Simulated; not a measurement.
# KVF3: magnetic order and moments, part 2 of 4

Aim, for KVF3: find which magnetic order is lowest.

DFT PBE, scalar-relativistic, plane waves, PAW for the base; runs at other levels say so in their headings and inputs. Earlier steps stand in the parts before.

## (4) Magnetic start with U = 3 eV: antiferromagnetic, doubled cell, propagation vector (1/2, 1/2, 1/2)

input.yaml

```yaml
crystal:
  lattice:
    - [4.131, 0.0, 4.131]
    - [0.0, 4.131, 4.131]
    - [0.0, 0.0, 8.262]
  atoms:
    - { symbol: K, position: [0.0, 0.0, 0.0] }
    - { symbol: V, position: [0.5, 0.5, 0.75], spin: 2.0 }
    - { symbol: F, position: [0.5, 0.5, 0.5] }
    - { symbol: F, position: [0.0, 0.5, 0.0] }
    - { symbol: F, position: [0.5, 0.0, 0.0] }
    - { symbol: K, position: [0.0, 0.0, 0.5] }
    - { symbol: V, position: [0.5, 0.5, 0.25], spin: -2.0 }
    - { symbol: F, position: [0.5, 0.5, 0.0] }
    - { symbol: F, position: [0.0, 0.5, 0.5] }
    - { symbol: F, position: [0.5, 0.0, 0.5] }
basis:
  ecutwfc: 420
kpoints:
  mp_grid: { grid: [8, 8, 4] }
hamiltonian:
  xc: pbe
  hubbard: { sites: [{ species: V, l: d, u_eff: 3.0 }] }
scf:
  occupations: { method: gaussian, width: 0.05 }
output:
  forces: true
  stress: true
  eigenvalues: true
  populations: true
magnetization:
  spin_polarized: true
```

Started as:

```
$ dft run input.yaml --threads 1 --pin off --max-ram 2560MiB --backend cpu --events-out ev --progress --plain --runs-dir out
```

Output:

```text
Warning: RAYON_NUM_THREADS=1 ignored (pool sized by the plan → 1); use --threads N
K: projections on atomic orbitals take those of the free atom [Ne] 3s2 3p6 4s1, of charge +0.00 (hamiltonian.pseudopotentials.projection_atoms); the dataset's partial waves leave at most 2.3e-7 of an orbital's norm unspanned inside its sphere
V: projections on atomic orbitals take those of the free atom [Ne] 3s2 3p6 3d3 4s2, of charge +0.00 (hamiltonian.pseudopotentials.projection_atoms); the dataset's partial waves leave at most 5.8e-7 of an orbital's norm unspanned inside its sphere
F: projections on atomic orbitals take those of the free atom [He] 2s2 2p5, of charge +0.00 (hamiltonian.pseudopotentials.projection_atoms); the dataset's partial waves leave at most 1.6e-8 of an orbital's norm unspanned inside its sphere
Engine: dft, x86_64-unknown-linux-gnu
Pseudopotentials: kind: paw
Pseudopotential: K, paw, valence charge 9, recommended cutoff 420 eV (normal), K.paw
Pseudopotential: V, paw, valence charge 13, recommended cutoff 420 eV (normal), V.paw
Pseudopotential: F, paw, valence charge 7, recommended cutoff 420 eV (normal), F.paw
Functional definition: PBE
  parameter kappa = 0.804
  parameter beta = 0.06672455060314922
  exchange = pbe_x(kappa = kappa, mu = beta*pi^2/3)
  correlation = pbe_c(beta = beta)
Crystal: 10 atoms, lattice volume = 140.992 Å³
Basis set: ecut = 420 eV, 2733 PW (Γ), exchange–correlation on 80×80×120 points (8 copies of the dense FFT grid, shifted against one another)
Bands: 55, of which v1, the nominal top of the filled ones, is band 43 counted from 1 (42 counted from 0)
Symmetry: 48 space group operations
Space group: Fm-3m (ITA 225), of the structure as read, at distance tolerance 5.2e-5 Å
Magnetic group: BNS 225.121 (UNI 1623), of the structure as read, at distance tolerance 5.2e-5 Å
k-points: 19 of 256
Non-local potential: K, projectors of the file, l = 0: 3, l = 1: 2, l = 2: 2
Non-local potential: V, projectors of the file, l = 0: 3, l = 1: 2, l = 2: 3, l = 3: 1
Non-local potential: F, projectors of the file, l = 0: 2, l = 1: 2, l = 2: 1
PAW form: soft (Blöchl's): semilocal exchange-correlation on the pseudo side does not see the compensation charge
PAW one-centre angular grid: K, 110 points (default); XC on 64 Gauss nodes
PAW one-centre angular grid: V, 590 points (default); XC on 64 Gauss nodes
PAW one-centre angular grid: F, 110 points (default); XC on 64 Gauss nodes
Initial density: superposition of atomic densities (chi_scale 0.1, normalization cell, long waves kept (reshape's long-wave potential 0.00 eV rms))
Starting moments: Σ|m| = 4 μB on 2 of 10 sites
Starting magnetic order: antiferromagnet; a translation exchanges its spin sublattices: spin-degenerate at every k-point
Initial wavefunctions: pseudopotential atomic-orbital guess
Functional: x = pbe(κ = 0.804, μ = 0.2195149727645171), c = pbe(β = 0.06672455060314922)
SCF iter   1: F=—  HF=-13773.164880 eV  |F-HF|=—  |Δ(HF+E_count)|=         —  Δρ=1.48e-1 (↑1.48e-1 ↓1.48e-1)  dr2=1.11e2  dr2_m=2.44e0  M=0.000 μB ∫|m|=6.102 μB  β_m=1.00  ethr=3.10e-3  ⟨swp⟩=6.8  Hψ=4050  notcnv=0  defer=2
preconditioner: auto → Kerker (q_TF=auto, 2.513 Å⁻¹)  [metal: Δε(μ)=0.040 eV  Ē_g=11.646 eV  σ=0.050 eV  W_gap=0.42  n_scr=26 (ndim 8)  ℏωp=25.4 eV  f_vac=0.000  D(μ)=4.02/eV (n_scr^D=26)]
spin=Collinear: Kerker preconditioning applied to the charge; magnetization (m = ρ↑ − ρ↓) channel mixes plain (no charge-response kernel on spin).
SCF iter   2: F=—  HF=-13757.602951 eV  |F-HF|=—  |Δ(HF+E_count)|=    1.56e1  Δρ=3.36e-2 (↑3.36e-2 ↓3.36e-2)  dr2=6.24e0  dr2_m=2.47e-1  M=0.000 μB ∫|m|=6.104 μB  β_m=1.00  ethr=3.10e-3  ⟨swp⟩=4.0  Hψ=2743  notcnv=0  defer=104
preconditioner: auto → Resta (q_TF=auto, 2.513 Å⁻¹)  ε∞=4.2  [insulator: Δε(μ)=1.682 eV  Ē_g=14.113 eV  σ=0.050 eV  W_gap=1.00  n_scr=26 (ndim 8)  ℏωp=25.4 eV  f_vac=0.001  D(μ)=0.00/eV (n_scr^D=0)  ε∞_Penn≈4.2]
spin=Collinear: Resta preconditioning applied to the charge; magnetization (m = ρ↑ − ρ↓) channel mixes plain (no charge-response kernel on spin).
SCF iter   3: F=—  HF=-13757.799070 eV  |F-HF|=—  |Δ(HF+E_count)|=   1.96e-1  Δρ=2.02e-2 (↑2.02e-2 ↓2.02e-2)  dr2=2.30e0  dr2_m=3.38e-2  M=0.000 μB ∫|m|=6.079 μB  β_m=1.00  ethr=3.10e-3  ⟨swp⟩=2.8  Hψ=1858  notcnv=0  defer=100
SCF iter   4: F=—  HF=-13757.880792 eV  |F-HF|=—  |Δ(HF+E_count)|=   8.17e-2  Δρ=9.56e-3 (↑9.56e-3 ↓9.56e-3)  dr2=2.42e-1  dr2_m=1.88e-2  M=0.000 μB ∫|m|=6.015 μB  β_m=0.30  ethr=2.67e-3  ⟨swp⟩=3.6  Hψ=2329  notcnv=0  defer=94
Mixer restart at iter 4: flushing history
spin-set hold released at iteration 4 (site moments contracting): the magnetisation degrees of freedom join the quasi-Newton model from the next iteration; the mixer history was flushed
SCF iter   5: F=—  HF=-13758.256072 eV  |F-HF|=—  |Δ(HF+E_count)|=   3.75e-1  Δρ=6.07e-3 (↑6.07e-3 ↓6.07e-3)  dr2=1.02e-1  dr2_m=6.51e-3  M=0.000 μB ∫|m|=6.009 μB  β_m=0.63  ethr=2.82e-4  ⟨swp⟩=2.5  Hψ=1424  notcnv=0  defer=92
SCF iter   6: F=—  HF=-13758.653244 eV  |F-HF|=—  |Δ(HF+E_count)|=   3.97e-1  Δρ=1.47e-3 (↑1.47e-3 ↓1.47e-3)  dr2=9.43e-3  dr2_m=1.42e-4  M=0.000 μB ∫|m|=5.985 μB  β_m=0.60  ethr=1.18e-4  ⟨swp⟩=3.3  Hψ=1704  notcnv=0  defer=92
SCF iter   7: F=—  HF=-13758.654808 eV  |F-HF|=—  |Δ(HF+E_count)|=   1.56e-3  Δρ=4.69e-4 (↑4.69e-4 ↓4.69e-4)  dr2=1.12e-3  dr2_m=3.81e-5  M=0.000 μB ∫|m|=5.982 μB  β_m=0.76  ethr=1.10e-5  ⟨swp⟩=2.7  Hψ=1774  notcnv=0  defer=85
SCF iter   8: F=—  HF=-13758.655859 eV  |F-HF|=—  |Δ(HF+E_count)|=   1.05e-3  Δρ=2.16e-4 (↑2.16e-4 ↓2.16e-4)  dr2=2.01e-4  dr2_m=4.52e-6  M=0.000 μB ∫|m|=5.980 μB  β_m=0.80  ethr=1.30e-6  ⟨swp⟩=2.0  Hψ=1488  notcnv=0  defer=85
SCF iter   9: F=—  HF=-13758.655998 eV  |F-HF|=—  |Δ(HF+E_count)|=   1.38e-4  Δρ=3.30e-5 (↑3.30e-5 ↓3.30e-5)  dr2=4.00e-6  dr2_m=2.91e-7  M=0.000 μB ∫|m|=5.979 μB  β_m=0.83  ethr=2.33e-7  ⟨swp⟩=2.0  Hψ=1682  notcnv=0  defer=85
SCF iter  10: F=—  HF=-13758.656006 eV  |F-HF|=—  |Δ(HF+E_count)|=   8.63e-6  Δρ=9.37e-6 (↑9.37e-6 ↓9.37e-6)  dr2=2.39e-7  dr2_m=4.37e-8  M=0.000 μB ∫|m|=5.979 μB  β_m=0.91  ethr=4.65e-9  ⟨swp⟩=2.0  Hψ=1756  notcnv=0  defer=85
iter 11 met the thresholds in force, and the SCF goes on: an eigenvalue changes by 0.15 meV, over its tolerance of 0.07 meV (output.eigenvalues, Limitations)
SCF iter  11: F=-13758.656007 eV  HF=-13758.656007 eV  |F-HF|=4.61e-8  |Δ(HF+E_count)|=   9.52e-7  Δρ=3.13e-6 (↑3.13e-6 ↓3.13e-6)  dr2=3.70e-8  dr2_m=2.24e-9  M=0.000 μB ∫|m|=5.979 μB  β_m=0.96  ethr=1.16e-10  ⟨swp⟩=12.8  Hψ=4799  notcnv=0
iter 12 met the thresholds in force, and the SCF goes on: an eigenvalue changes by 0.09 meV, over its tolerance of 0.06 meV (output.eigenvalues, Limitations)
SCF iter  12: F=-13758.656007 eV  HF=-13758.656007 eV  |F-HF|=2.16e-9  |Δ(HF+E_count)|=   6.02e-8  Δρ=6.95e-7 (↑6.95e-7 ↓6.95e-7)  dr2=2.37e-9  dr2_m=1.15e-10  M=0.000 μB ∫|m|=5.980 μB  β_m=1.00  ethr=4.30e-11  ⟨swp⟩=2.0  Hψ=3211  notcnv=0
Mixer restart at iter 12: flushing history
SCF iter  13: F=-13758.656007 eV  HF=-13758.656007 eV  |F-HF|=2.60e-9  |Δ(HF+E_count)|=   4.12e-9  Δρ=8.01e-7 (↑8.01e-7 ↓8.01e-7)  dr2=2.62e-9  dr2_m=1.28e-10  M=0.000 μB ∫|m|=5.980 μB  ethr=2.75e-12  ⟨swp⟩=1.2  Hψ=2959  notcnv=0
SCF 1 converged in 13 iterations: F = -13758.656007 eV  dr2 = 2.62e-9
SCF converged after 13 iterations
an eigenvalue changed by more than its tolerance at an iteration that met the thresholds in force, so the SCF went on 2 times, its first undamped step at iteration 12: the last check found none over its tolerance
Magnetization: 0.0000 μB (43.0000 up, 43.0000 down)
Absolute magnetization: 5.9706 μB (∫|ρ↑−ρ↓|, with the PAW one-centre terms)
Spin contamination: 2.9825 ħ² per cell (⟨S²⟩ above its minimum at these occupations)
Per-site moments (μB) at R_I (Å): [(-1.5711968175033617e-16, 1.2049364716461717), (2.2322749906440533, 0.85201875), (-4.616507563953934e-16, 0.85201875), (-5.6970102072206e-17, 0.85201875), (-1.488374604053925e-17, 0.85201875), (1.5711968175033627e-16, 1.2049364716461717), (-2.2322749906440533, 0.85201875), (4.4018100252244975e-16, 0.85201875), (5.697010207220613e-17, 0.85201875), (1.4883746040539192e-17, 0.85201875)]
Free energy (F): -13758.656007 eV
Harris-Foulkes:  -13758.656007 eV  (|F-HF|=2.60e-9)
Internal energy: -13758.656007 eV  (E = F + TS)
E sigma→0 (E₀):  -13758.656007 eV
Fermi energy:    8.641144 eV
--- Per-component energies (eV) ---
  E_band       = -822.858592
  E_kinetic    = 2422.387491
  E_local      = -7375.685411  (includes V_loc(G=0)·N_el)
  E_nonlocal   = 391.214414
  E_hartree    = 2941.673639
  E_xc         = -1008.910507
  E_vxc        = -1272.316616  (∫ρ·V_xc dr)
  E_hubbard    = 1.504249  (on-site DFT+U / exact-exchange correction)
  E_vhub       = -7.562063  (the Hubbard potential's part of the band-sum identity)
  E_paw        = -5003.269805  (= ΣΔE_a)
  E_vpaw       = -864.258254  (= ΣTr[D̂ρ^β])
  E_aug_tail   = 0.012826  (compensation charges beyond the density's cutoff)
  E_ewald      = -6127.582904
  E_smearing   = -0.000000  (= −TS)
  E_closure    = 0.000000  (closes the sum)
  Σ components = -13758.656007   (vs F -13758.656007, Δ=0.00e0)
--- Forces (eV/Å), atoms counted from 1 ---
  atom   1  K      0.00000000    -0.00000000     0.00000000
  atom   2  V      0.00000000    -0.00000000    -0.00000000
  atom   3  F      0.00000000    -0.00000000     0.00000000
  atom   4  F      0.00000000     0.00000000     0.00000000
  atom   5  F      0.00000000     0.00000000     0.00000000
  atom   6  K      0.00000000     0.00000000    -0.00000000
  atom   7  V      0.00000000    -0.00000000    -0.00000000
  atom   8  F     -0.00000000     0.00000000    -0.00000000
  atom   9  F     -0.00000000    -0.00000000     0.00000000
  atom  10  F      0.00000000    -0.00000000     0.00000000
  max |Σ_I F_I| component: 2.02e-28 eV/Å
--- Stress (GPa, compression-positive) ---
        4.239131      -0.000000       0.000000
        0.000000       4.239131      -0.000000
       -0.000000       0.000000       4.239131
  P = ⅓ Tr σ = 4.2391 GPa (42.391 kbar)
--- Band table (eV; the first three rows and the last of 38) ---
  k-point 0 ↑: bands = ["-56.3859", "-53.7367", "-30.3348", "-30.3348", "-30.3348", "-27.7300", "-27.7300", "-27.7300", "-22.7096", "-22.6748", "-16.7689", "-16.3325", "-16.3325", "-16.3067", "-16.3067", "-16.3067", "-6.3221", "-6.3221", "-6.3221", "-6.1878", "-6.1878", "-6.1878", "-0.0761", "1.1362", "1.1362", "1.2143", "1.2143", "1.2143", "1.2219", "1.2219", "1.2219", "2.5127", "2.5127", "2.5127", "2.7106", "2.7106", "2.7106", "3.0530", "3.0530", "3.0530", "6.9526", "6.9526", "6.9526", "10.1310", "11.3461", "11.3461", "12.6301", "12.6301", "12.6301", "13.1406", "13.1406", "13.4533", "13.4533", "13.4533", "13.7304"]
  k-point 1 ↑: bands = ["-56.3858", "-53.7367", "-30.3349", "-30.3347", "-30.3347", "-27.7303", "-27.7300", "-27.7300", "-22.7030", "-22.6788", "-16.7109", "-16.3843", "-16.3303", "-16.3303", "-16.3090", "-16.3090", "-6.2898", "-6.2898", "-6.2549", "-6.1945", "-6.1945", "-6.1638", "0.1409", "1.0187", "1.1848", "1.1848", "1.2246", "1.2421", "1.2421", "1.3501", "1.3501", "2.2899", "2.2899", "2.2910", "2.5884", "2.6449", "2.6449", "2.9043", "2.9043", "2.9704", "7.0034", "7.0193", "7.0193", "10.8402", "11.5476", "11.5476", "12.5735", "12.6020", "12.6020", "13.3181", "13.3181", "13.4949", "13.5714", "13.5714", "14.0257"]
  k-point 2 ↑: bands = ["-56.3858", "-53.7367", "-30.3349", "-30.3346", "-30.3346", "-27.7305", "-27.7300", "-27.7300", "-22.6911", "-22.6880", "-16.5596", "-16.5551", "-16.3275", "-16.3275", "-16.3119", "-16.3119", "-6.2325", "-6.2325", "-6.2263", "-6.2263", "-6.1630", "-6.1628", "0.5544", "0.6581", "1.2350", "1.2350", "1.2719", "1.2719", "1.3995", "1.6207", "1.6207", "1.6880", "1.9147", "1.9147", "2.6738", "2.6738", "2.6752", "2.6752", "2.7740", "2.7774", "7.0512", "7.0814", "7.0814", "11.8070", "11.8070", "12.2944", "12.4148", "12.5771", "12.5771", "12.6649", "13.1040", "13.1040", "14.2927", "14.2927", "14.3213"]
  k-point 18 ↓: bands = ["-56.3856", "-53.7364", "-30.3349", "-30.3349", "-30.3347", "-27.7302", "-27.7302", "-27.7301", "-22.6887", "-22.6887", "-16.5717", "-16.5660", "-16.3271", "-16.3167", "-16.3134", "-16.3134", "-6.2253", "-6.2252", "-6.2054", "-6.2054", "-6.1438", "-6.1403", "0.4972", "0.5758", "1.2007", "1.2007", "1.2131", "1.2246", "1.4529", "1.4529", "1.8359", "2.1847", "2.1877", "2.1877", "2.3245", "2.3245", "2.3698", "2.3794", "2.8096", "2.8096", "7.0716", "7.0716", "7.1487", "11.4131", "11.6051", "12.6240", "12.6716", "12.6716", "12.6860", "13.2225", "13.3533", "13.3533", "14.0223", "14.1018", "14.4526"]
Occupation matrices written to <dir>
--- Löwdin populations: 10 sites ---
  site symbol       q [e]    m [muB]
     0      K      8.1655     0.0000
     1      V     11.8159     2.9203
     2      F      7.6278     0.0000
     3      F      7.6278     0.0000
     4      F      7.6278     0.0000
     5      K      8.1655     0.0000
     6      V     11.8159    -2.9203
     7      F      7.6278     0.0000
     8      F      7.6278     0.0000
     9      F      7.6278     0.0000
  spilling = 0.003143 (of n_electrons = 86.000000)
```

It took 13 s on 1 thread of Intel Xeon 6975P-C (Granite Rapids), shared host; peak memory 0.7 GiB.

Read-out: -1375.8656 eV/atom at zero smearing, pressure 4.24 GPa and a gap of 2.98 eV on the mesh. Site moments in spheres: V +2.23, V -2.23 μB; cell moment 0.00 μB.

## (5) The magnetic starts in order of energy with U = 3 eV

All runs keep the base geometry. A propagation vector, in units of the reciprocal vectors, doubles the cell. Energies are extrapolated to zero smearing. Site moments are spin moments in atom-centred spheres that scale with the neighbour distance.

| start | ends | energy above the lowest (meV/atom) | site moments (μB) | gap on the mesh (eV) | pressure (GPa) | CPU time |
| --- | --- | --- | --- | --- | --- | --- |
| antiferromagnetic, doubled cell, propagation vector (1/2, 1/2, 1/2) | antiferromagnetic | 0.00 | V +2.23, V -2.23 | 2.98 | 4.2 | 13 s |
| ferromagnetic | ferromagnetic | 6.90 | V +2.24 | 2.27 | 4.6 | 6.8 s |

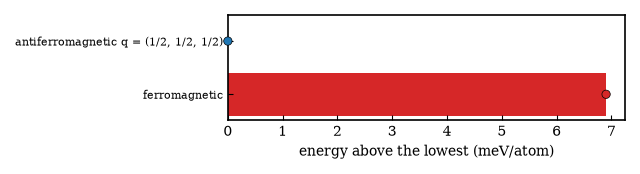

Energy of the state reached from each start; grey ends non-magnetic, red ferromagnetic, blue antiferromagnetic, green ferrimagnetic.

(Continued in part 3 of 4.)
